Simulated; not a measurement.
# BH₃O (triplet): correlated methods under varied settings at distance B1–H4 along a hydrogen transfer = 1.280 Å

Aim: run BH₃O (triplet) at one geometry under a spread of methods and options, and see what each costs and gives.

The runs use an electronic-structure code, Gaussian basis; the settings change from run to run.

17 further runs of the same task are left out: 8 for a known fault of the program, 1 for a mislabelled method, 8 that didn't finish.

## Step 1: The geometry

The geometry derives from fragments relaxed apart (PBE0/def2-TZVP) and kept rigid, so it is no stationary point. A hydrogen atom is moved between rigid fragments.

5 atoms, charge 0, spin multiplicity 3.

Atoms are counted from 1 here; the program's logs count them from 0.

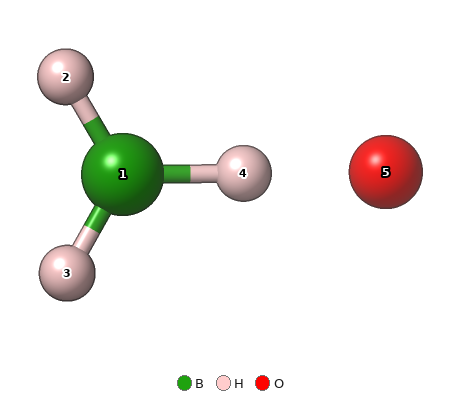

The structure; boron green, hydrogen pink, oxygen red; atoms are numbered from 1 in the order of the file.

## Step 2: MP2 on UHF/cc-pVDZ

in.yaml

```yaml
crystal:
  periodic: [false, false, false]
  atoms:
    - {symbol: B, position_ang: [-1.498599, 0.000000, 0.000000]}
    - {symbol: H, position_ang: [-2.095333, 1.033571, 0.000000]}
    - {symbol: H, position_ang: [-2.095333, -1.033571, 0.000000]}
    - {symbol: H, position_ang: [-0.218599, 0.000000, 0.000000]}
    - {symbol: O, position_ang: [1.290401, 0.000000, 0.000000]}
basis:
  gaussian: {orbitals: cc-pVDZ}
magnetization: {spin_polarized: true, initial_magnetization: 2}
correlation: {method: mp2, electrons: valence}
```

Started as:

```
$ dft run in.yaml --threads 1 --pin off --events-out ev --progress --plain --max-ram 2393MiB
```

Log:

```text
Functional definition: HF
  name "HF"
  cite "Fock, Z. Phys. 61, 126 (1930) doi:10.1007/BF01340294"
  parent pbe
  exchange = exact_x
  correlation = 0
386 factors; integrals over basis functions are off by at most 1.4e-3 eV
mean field evaluation 1: about -2750.2494 eV, gradient 1.3e1 eV
mean field evaluation 2: about -2750.2496 eV, gradient 1.3e1 eV
mean field evaluation 4: about -2752.3167 eV, gradient 3.0e0 eV
mean field evaluation 8: about -2752.5314 eV, gradient 2.1e-1 eV
mean field evaluation 16: about -2752.5253 eV, gradient 9.9e-3 eV
mean field evaluation 32: about -2752.5254 eV, gradient 1.3e-1 eV
mean field evaluation 64: about -2752.5289 eV, gradient 6.2e-2 eV
mean field evaluation 96: about -2749.0260 eV, gradient 1.0e1 eV
mean field -2752.53243809 eV, -101.1537013664 hartree, gradient 2.9e-6 eV, S^2 2.014698; 14 other end points of the search recorded, 0 dependent functions left out
2 core orbitals not correlated: weight in the atoms' cores, before any rotation towards them, 1.000 or more for the frozen orbitals, at most 0.000 for the correlated occupied ones
reference -2752.53243809 eV, -101.1537013664 hartree; 7, 5 occupied and 34, 36 virtual orbitals, 386 factors
second order -5.56087752 eV of doubles, -0.00000000 eV of singles
Total energy: -2758.09331561 eV, -101.3580598460 hartree
```

Run time: 0.78 s. Hardware: 1 thread of Arm Neoverse V1, shared host.

From the report: ⟨S²⟩ of the determinant 2.015 (pure triplet: 2.00).

## Step 3: MP2 on UHF/def2-mTZVP

in.yaml, as its differences from that of step 2:

```diff
@@ -9,4 +9,5 @@
 basis:
-  gaussian: {orbitals: cc-pVDZ}
+  gaussian: {orbitals: def2-mTZVP, point_charges: [{charge: 1.00, position_ang: [4.744, -0.294, -0.697]}]}
 magnetization: {spin_polarized: true, initial_magnetization: 2}
 correlation: {method: mp2, electrons: valence}
+output: {forces: true}
```

Same command.

Log:

```text
Functional definition: HF
  name "HF"
  cite "Fock, Z. Phys. 61, 126 (1930) doi:10.1007/BF01340294"
  parent pbe
  exchange = exact_x
  correlation = 0
494 factors; integrals over basis functions are off by at most 1.0e-3 eV
mean field evaluation 1: about -2746.5135 eV, gradient 2.5e1 eV
mean field evaluation 2: about -2746.5123 eV, gradient 2.5e1 eV
mean field evaluation 4: about -2752.9134 eV, gradient 5.3e0 eV
mean field evaluation 8: about -2753.3589 eV, gradient 3.9e-1 eV
mean field evaluation 16: about -2753.3636 eV, gradient 5.2e-6 eV
mean field evaluation 32: about -2753.3456 eV, gradient 2.1e0 eV
mean field evaluation 64: about -2753.3391 eV, gradient 1.3e0 eV
mean field evaluation 96: about -2752.9121 eV, gradient 5.3e0 eV
mean field -2753.36364020 eV, -101.1842474804 hartree, gradient 2.7e-6 eV, S^2 2.022734; 9 other end points of the search recorded, 0 dependent functions left out
2 core orbitals not correlated: weight in the atoms' cores, before any rotation towards them, 1.000 or more for the frozen orbitals, at most 0.000 for the correlated occupied ones
reference -2753.36364020 eV, -101.1842474804 hartree; 7, 5 occupied and 43, 45 virtual orbitals, 494 factors
second order -5.48814564 eV of doubles, -0.00000000 eV of singles
the calculation of the forces begins
Total energy: -2758.85178584 eV, -101.3859331128 hartree
Atom 0 at    -1.498599     0.000000     0.000000 Å, force    -0.001452     0.005145     0.007036 eV/Å
Atom 1 at    -2.095333     1.033571     0.000000 Å, force     0.405373    -0.183813    -0.003078 eV/Å
Atom 2 at    -2.095333    -1.033571     0.000000 Å, force     0.402983     0.179751     0.000389 eV/Å
Atom 3 at    -0.218599     0.000000     0.000000 Å, force    -1.256846     0.000394    -0.029119 eV/Å
Atom 4 at     1.290401     0.000000     0.000000 Å, force     0.589962    -0.014457     0.006191 eV/Å
Dipole moment:    -0.451720     0.007530     0.017693 e Å
```

Run time: 1.5 s. Hardware: 1 thread of Arm Neoverse V1, shared host.

From the report: ⟨S²⟩ of the determinant 2.023 (pure triplet: 2.00).

## Step 4: HF/def2-mTZVP

in.yaml

```yaml
crystal:
  periodic: [false, false, false]
  atoms:
    - {symbol: B, position_ang: [-1.498599, 0.000000, 0.000000]}
    - {symbol: H, position_ang: [-2.095333, 1.033571, 0.000000]}
    - {symbol: H, position_ang: [-2.095333, -1.033571, 0.000000]}
    - {symbol: H, position_ang: [-0.218599, 0.000000, 0.000000]}
    - {symbol: O, position_ang: [1.290401, 0.000000, 0.000000]}
basis:
  gaussian: {orbitals: def2-mTZVP}
magnetization: {spin_polarized: false, initial_magnetization: 2}
hamiltonian: {xc: hf}
output: {forces: true, orbitals: {seedname: orbitals}}
```

Launched as before.

Log:

```text
Functional definition: HF
  name "HF"
  cite "Fock, Z. Phys. 61, 126 (1930) doi:10.1007/BF01340294"
  parent pbe
  exchange = exact_x
  correlation = 0
494 factors; integrals over basis functions are off by at most 1.0e-3 eV
mean field evaluation 1: about -2748.0655 eV, gradient 2.2e1 eV
mean field evaluation 2: about -2748.0637 eV, gradient 2.2e1 eV
mean field evaluation 4: about -2752.4989 eV, gradient 5.9e0 eV
mean field evaluation 8: about -2753.0172 eV, gradient 1.7e-1 eV
mean field evaluation 16: about -2753.0176 eV, gradient 5.0e-6 eV
mean field evaluation 32: about -2753.0087 eV, gradient 2.0e-2 eV
mean field evaluation 64: about -2742.0696 eV, gradient 3.6e1 eV
mean field evaluation 96: about -2752.9335 eV, gradient 3.0e0 eV
mean field evaluation 128: about -2753.0167 eV, gradient 2.9e-2 eV
mean field evaluation 160: about -2745.1022 eV, gradient 7.7e-1 eV
mean field -2753.01755088 eV, -101.1715289324 hartree, gradient 5.0e-6 eV, S^2 2.000000; 6 other end points of the search recorded, 0 dependent functions left out
the calculation of the forces begins
reference -2753.01755088 eV, -101.1715289324 hartree; 9, 7 occupied and 43, 45 virtual orbitals, 494 factors
Total energy: -2753.01755088 eV, -101.1715289324 hartree
Atom 0 at    -1.498599     0.000000     0.000000 Å, force     1.215416     0.000000    -0.000000 eV/Å
Atom 1 at    -2.095333     1.033571     0.000000 Å, force     0.170626    -0.202366     0.000000 eV/Å
Atom 2 at    -2.095333    -1.033571     0.000000 Å, force     0.170626     0.202366     0.000000 eV/Å
Atom 3 at    -0.218599     0.000000     0.000000 Å, force    -3.835457    -0.000000    -0.000000 eV/Å
Atom 4 at     1.290401     0.000000     0.000000 Å, force     2.278790     0.000000     0.000000 eV/Å
Dipole moment:    -0.055702     0.000000     0.000000 e Å
```

Run time: 0.96 s. Hardware: 1 thread of Arm Neoverse V1, shared host.

## Step 5: MP2 on ROHF/6-31G*

in.yaml, as its differences from that of step 4:

```diff
@@ -9,5 +9,6 @@
 basis:
-  gaussian: {orbitals: def2-mTZVP}
+  gaussian: {orbitals: "6-31G*"}
 magnetization: {spin_polarized: false, initial_magnetization: 2}
-hamiltonian: {xc: hf}
-output: {forces: true, orbitals: {seedname: orbitals}}
+correlation: {method: mp2, electrons: outside_noble_gas}
+scf: {lower_state_search: off}
+output: {forces: true}
```

Launched as before.

Log:

```text
Functional definition: HF
  name "HF"
  cite "Fock, Z. Phys. 61, 126 (1930) doi:10.1007/BF01340294"
  parent pbe
  exchange = exact_x
  correlation = 0
these checks for a lower state are left out or cut short: starts, cluster_reference, orbital_swaps, neighbouring_geometries, increment
360 factors; integrals over basis functions are off by at most 7.8e-4 eV
mean field evaluation 1: about -2744.9531 eV, gradient 2.8e1 eV
mean field evaluation 2: about -2744.9542 eV, gradient 2.8e1 eV
mean field evaluation 4: about -2750.9516 eV, gradient 7.2e0 eV
mean field evaluation 8: about -2752.0656 eV, gradient 6.9e-1 eV
mean field evaluation 16: about -2752.0689 eV, gradient 8.2e-7 eV
mean field -2752.06892884 eV, -101.1366677155 hartree, gradient 8.2e-7 eV, S^2 2.000000; 0 other end points of the search recorded, 0 dependent functions left out
2 core orbitals not correlated: weight in the atoms' cores, before any rotation towards them, 1.000 or more for the frozen orbitals, at most 0.000 for the correlated occupied ones
reference -2752.06892884 eV, -101.1366677155 hartree; 7, 5 occupied and 27, 29 virtual orbitals, 360 factors
second order -4.94042063 eV of doubles, -0.12335429 eV of singles
the calculation of the forces begins
Total energy: -2757.13270376 eV, -101.3227580115 hartree
Atom 0 at    -1.498599     0.000000     0.000000 Å, force     0.948537    -0.000000     0.000000 eV/Å
Atom 1 at    -2.095333     1.033571     0.000000 Å, force     0.126067    -0.013998     0.000000 eV/Å
Atom 2 at    -2.095333    -1.033571     0.000000 Å, force     0.126067     0.013998     0.000000 eV/Å
Atom 3 at    -0.218599     0.000000     0.000000 Å, force    -2.524953    -0.000000    -0.000000 eV/Å
Atom 4 at     1.290401     0.000000     0.000000 Å, force     1.324283     0.000000    -0.000000 eV/Å
Dipole moment:    -0.144554     0.000000     0.000000 e Å
Checks for a lower state left out: starts, cluster_reference, orbital_swaps, neighbouring_geometries, increment
```

Wall time 0.3 s (1 thread of Arm Neoverse V1, shared host).

## Step 6: BCCD/def2-mTZVP

in.yaml, as its differences from that of step 5:

```diff
@@ -9,6 +9,6 @@
 basis:
-  gaussian: {orbitals: "6-31G*"}
-magnetization: {spin_polarized: false, initial_magnetization: 2}
-correlation: {method: mp2, electrons: outside_noble_gas}
+  gaussian: {orbitals: def2-mTZVP}
+magnetization: {spin_polarized: true, initial_magnetization: 2}
+hamiltonian: {xc: {name: PBE0}}
+correlation: {method: bccd, electrons: outside_noble_gas}
 scf: {lower_state_search: off}
-output: {forces: true}
```

Launched as before.

Log:

```text
Functional definition: PBE0
  name "PBE0"
  cite "Adamo & Barone, J. Chem. Phys. 110, 6158 (1999) doi:10.1063/1.478522"
  cite "Perdew, Burke & Ernzerhof, Phys. Rev. Lett. 77, 3865 (1996) doi:10.1103/PhysRevLett.77.3865"
  parent pbe
  parameter a = 0.25
  parameter kappa = 0.804
  parameter beta = 0.06672455060314922
  exchange = (1 - a)*pbe_x(kappa = kappa, mu = beta*pi^2/3) + a*exact_x
  correlation = pbe_c(beta = beta)
these checks for a lower state are left out or cut short: stability, starts, cluster_reference, orbital_swaps, neighbouring_geometries, increment
494 factors; integrals over basis functions are off by at most 1.0e-3 eV
mean field evaluation 1: about -2763.3165 eV, gradient 1.1e1 eV
mean field evaluation 2: about -2763.3090 eV, gradient 1.1e1 eV
mean field evaluation 4: about -2763.9762 eV, gradient 2.0e0 eV
mean field evaluation 8: about -2764.0020 eV, gradient 1.9e-2 eV
mean field evaluation 16: about -2764.0020 eV, gradient 2.0e-6 eV
mean field -2764.00204409 eV, -101.5752016126 hartree, gradient 2.0e-6 eV, S^2 2.008477; 0 other end points of the search recorded, 0 dependent functions left out
2 core orbitals not correlated: weight in the atoms' cores, before any rotation towards them, 1.000 or more for the frozen orbitals, at most 0.000 for the correlated occupied ones
reference -2752.75673704 eV, -101.1619442007 hartree; 7, 5 occupied and 43, 45 virtual orbitals, 494 factors
second order -5.92597996 eV of doubles, -0.26417908 eV of singles
cycle   1  -6.60529625 eV  change   -4.1e-1 eV  update   5.6e-2
cycle   2  -6.79301948 eV  change   -1.9e-1 eV  update   2.0e-2
cycle   3  -6.84999191 eV  change   -5.7e-2 eV  update   8.1e-3
cycle   4  -6.85342918 eV  change   -3.4e-3 eV  update   3.0e-3
cycle   5  -6.85378548 eV  change   -3.6e-4 eV  update   1.4e-3
cycle   6  -6.85385266 eV  change   -6.7e-5 eV  update   5.3e-4
cycle   7  -6.85402191 eV  change   -1.7e-4 eV  update   2.4e-4
cycle   8  -6.85409281 eV  change   -7.1e-5 eV  update   1.0e-4
cycle   9  -6.85408095 eV  change    1.2e-5 eV  update   4.5e-5
cycle  10  -6.85407133 eV  change    9.6e-6 eV  update   2.2e-5
cycle  11  -6.85407464 eV  change   -3.3e-6 eV  update   1.0e-5
Total energy: -2759.61081168 eV, -101.4138267979 hartree
Checks for a lower state left out: stability, starts, cluster_reference, orbital_swaps, neighbouring_geometries, increment
```

It took 1.9 s on 1 thread of Arm Neoverse V1, shared host.

From the report: ⟨S²⟩ of the determinant 2.008 (pure triplet: 2.00); correlation -6.8541 eV; largest double amplitude 0.04.

## Step 7: NEVPT2(2,10)/6-31G*

in.yaml, as its differences from that of step 6:

```diff
@@ -9,6 +9,4 @@
 basis:
-  gaussian: {orbitals: def2-mTZVP}
-magnetization: {spin_polarized: true, initial_magnetization: 2}
-hamiltonian: {xc: {name: PBE0}}
-correlation: {method: bccd, electrons: outside_noble_gas}
-scf: {lower_state_search: off}
+  gaussian: {orbitals: "6-31G*"}
+magnetization: {spin_polarized: false, initial_magnetization: 2}
+correlation: {method: sc_nevpt2, electrons: valence, active_space: {window: {electrons: 2, orbitals: 10}}}
```

The command is unchanged.

Log:

```text
Functional definition: HF
  name "HF"
  cite "Fock, Z. Phys. 61, 126 (1930) doi:10.1007/BF01340294"
  parent pbe
  exchange = exact_x
  correlation = 0
360 factors; integrals over basis functions are off by at most 7.8e-4 eV
mean field evaluation 1: about -2744.9531 eV, gradient 2.8e1 eV
mean field evaluation 2: about -2744.9542 eV, gradient 2.8e1 eV
mean field evaluation 4: about -2750.9516 eV, gradient 7.2e0 eV
mean field evaluation 8: about -2752.0656 eV, gradient 6.9e-1 eV
mean field evaluation 16: about -2738.4384 eV, gradient 3.3e1 eV
mean field evaluation 32: about -2744.0667 eV, gradient 7.2e0 eV
mean field evaluation 64: about -2751.5031 eV, gradient 5.2e-1 eV
mean field evaluation 96: about -2747.9184 eV, gradient 5.3e0 eV
mean field evaluation 128: about -2751.7312 eV, gradient 2.8e0 eV
mean field evaluation 160: about -2745.8221 eV, gradient 6.2e-1 eV
mean field evaluation 192: about -2752.0577 eV, gradient 3.7e-2 eV
mean field -2752.06892884 eV, -101.1366677155 hartree, gradient 8.2e-7 eV, S^2 2.000000; 18 other end points of the search recorded, 0 dependent functions left out
reference -2752.06892884 eV, -101.1366677155 hartree; 9, 7 occupied and 27, 29 virtual orbitals, 360 factors
state -2752.26953845 eV, -101.1440399827 hartree
state -2752.26953845 eV, -101.1440399827 hartree; corrected -2757.07511204 eV, -101.3206415548 hartree
WARN: 2 active orbitals are nearly empty or full. The corrections depend on them more than the energy does, and are more stable in an active space without them
Total energy: -2757.07511204 eV, -101.3206415548 hartree
```

Run time: 9.5 s. Hardware: 1 thread of Arm Neoverse V1, shared host.

From the report: 34 determinants; active occupations 1.00, 1.00, 0.00, 0.00, 0.00, 0.00, 0.00, 0.00, 0.00, 0.00. The report marks this result as in doubt.

## Step 8: CCSD(T)/cc-pVDZ

in.yaml, as its differences from that of step 7:

```diff
@@ -9,4 +9,5 @@
 basis:
-  gaussian: {orbitals: "6-31G*"}
-magnetization: {spin_polarized: false, initial_magnetization: 2}
-correlation: {method: sc_nevpt2, electrons: valence, active_space: {window: {electrons: 2, orbitals: 10}}}
+  gaussian: {orbitals: cc-pVDZ}
+magnetization: {spin_polarized: true, initial_magnetization: 2}
+hamiltonian: {xc: {name: PBE0}}
+correlation: {method: ccsd_t, electrons: outside_noble_gas}
```

Launched as before.

Log:

```text
Functional definition: PBE0
  name "PBE0"
  cite "Adamo & Barone, J. Chem. Phys. 110, 6158 (1999) doi:10.1063/1.478522"
  cite "Perdew, Burke & Ernzerhof, Phys. Rev. Lett. 77, 3865 (1996) doi:10.1103/PhysRevLett.77.3865"
  parent pbe
  parameter a = 0.25
  parameter kappa = 0.804
  parameter beta = 0.06672455060314922
  exchange = (1 - a)*pbe_x(kappa = kappa, mu = beta*pi^2/3) + a*exact_x
  correlation = pbe_c(beta = beta)
386 factors; integrals over basis functions are off by at most 1.4e-3 eV
mean field evaluation 1: about -2762.6398 eV, gradient 9.2e0 eV
mean field evaluation 2: about -2762.6388 eV, gradient 9.2e0 eV
mean field evaluation 4: about -2763.1514 eV, gradient 1.5e0 eV
mean field evaluation 8: about -2763.1686 eV, gradient 1.5e-2 eV
mean field evaluation 16: about -2763.1686 eV, gradient 1.1e-6 eV
mean field evaluation 32: about -2763.1653 eV, gradient 3.8e-2 eV
mean field -2763.16862166 eV, -101.5445739032 hartree, gradient 1.1e-6 eV, S^2 2.006896; 4 other end points of the search recorded, 0 dependent functions left out
2 core orbitals not correlated: weight in the atoms' cores, before any rotation towards them, 1.000 or more for the frozen orbitals, at most 0.000 for the correlated occupied ones
reference -2752.12878761 eV, -101.1388674846 hartree; 7, 5 occupied and 34, 36 virtual orbitals, 386 factors
second order -5.92240590 eV of doubles, -0.21843424 eV of singles
cycle   1  -6.76619545 eV  change   -6.2e-1 eV  update   5.5e-2
cycle   2  -6.96512348 eV  change   -2.0e-1 eV  update   2.0e-2
cycle   3  -7.02150455 eV  change   -5.6e-2 eV  update   7.8e-3
cycle   4  -7.02443725 eV  change   -2.9e-3 eV  update   3.1e-3
cycle   5  -7.02516742 eV  change   -7.3e-4 eV  update   1.4e-3
cycle   6  -7.02543707 eV  change   -2.7e-4 eV  update   5.1e-4
cycle   7  -7.02545267 eV  change   -1.6e-5 eV  update   2.2e-4
cycle   8  -7.02550337 eV  change   -5.1e-5 eV  update   1.0e-4
cycle   9  -7.02550897 eV  change   -5.6e-6 eV  update   3.8e-5
cycle  10  -7.02549685 eV  change    1.2e-5 eV  update   1.6e-5
cycle  11  -7.02550142 eV  change   -4.6e-6 eV  update   7.9e-6
perturbative correction -0.10501183 eV, -0.0038591136 hartree
Total energy: -2759.25930086 eV, -101.4009090134 hartree
```

Wall time 4.9 s (1 thread of Arm Neoverse V1, shared host).

From the report: ⟨S²⟩ of the determinant 2.007 (pure triplet: 2.00); correlation -7.1305 eV; T1 0.019; largest double amplitude 0.05. The orbitals are Kohn-Sham ones, so correlation energy and T1 don't compare with those on Hartree-Fock orbitals.

## Step 9: The runs in one table

Where basis and cores are those of an earlier UCCSDT(Q)/cc-pVDZ run (-2759.3088 eV), and the state is the same kind, the miss against it is given. † marks a result that the program doubts.

| level | correlated | functions | energy (eV) | from UCCSDT(Q) (meV) | time |
| --- | --- | --- | --- | --- | --- |
| MP2 on UHF/cc-pVDZ | valence | 43 | -2758.0933 | 1215.5 | 0.78 s |
| MP2 on UHF/def2-mTZVP (beside a point charge) | valence | 52 | -2758.8518 |  | 1.5 s |
| HF/def2-mTZVP |  | 52 | -2753.0176 |  | 0.96 s |
| MP2 on ROHF/6-31G* | outside noble gas | 36 | -2757.1327 |  | 0.3 s |
| BCCD/def2-mTZVP (on PBE0 orbitals) | outside noble gas | 52 | -2759.6108 |  | 1.9 s |
| NEVPT2(2,10)/6-31G* † | valence | 36 | -2757.0751 |  | 9.5 s |
| CCSD(T)/cc-pVDZ (on PBE0 orbitals) | outside noble gas | 43 | -2759.2593 | 49.5 | 4.9 s |

## Step 10: Summary of results

```
quantity                         value
    runs                             7
quickest     MP2 on ROHF/6-31G*, 0.3 s
 slowest  NEVPT2(2,10)/6-31G* †, 9.5 s
```

**Reading.** Total energies in different bases, with other cores or another treatment of relativity can't be set against each other. NEVPT2(2,10)/6-31G* † took 32 times as long as MP2 on ROHF/6-31G*; the jobs differ in more than the method. Among the correlated runs with a miss given, it spans +50 to +1216 meV. Cores frozen from Kohn-Sham orbitals shift the total energy.
